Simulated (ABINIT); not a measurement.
# TlCl: electron bands

TlCl in the cubic space group Pm3̄m, with a = 3.834 Å. The bands below were taken from a PBE calculation by ABINIT (a plane-wave cutoff of 925 eV). Dots are the computed points. Zero is the top of the valence band.

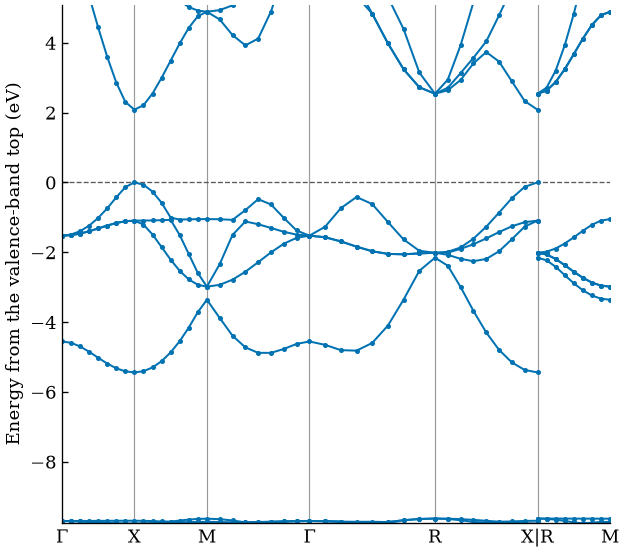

Both band edges lie at X on this path. The smallest gap on the path, 2.08 eV, is a vertical one to within 0.01 eV. The uppermost set of filled bands, four in number, spans 5.4 eV on these lines. Gaps from PBE tend to fall short of measured ones, often by a third or more. Spin–orbit coupling is left out; with Tl in the crystal it would split and shift some of these bands, gaps included.

| point | highest filled (eV) | lowest empty (eV) | difference (eV) |
| --- | --- | --- | --- |
| Γ | −1.53 | 7.80 | 9.33 |
| X | 0.00 | 2.08 | 2.08 |
| M | −1.05 | 4.89 | 5.94 |
| R | −2.02 | 2.54 | 4.56 |

Some of these levels lie outside the frame of the plot.

Wall times in the study that this comes from, which may hold more runs than are used here (ABINIT, PBE, TlCl, 2 atoms, cutoff 34 Ha), all on 4 MPI ranks of Arm Neoverse V1, shared host:

| run | k-mesh | wall time |
| --- | --- | --- |
| SCF | 6×6×6 | 15 s |
| bands | – | 17 s |

Each time is that of one step. Some steps read the files of earlier runs, which need not all be listed here.
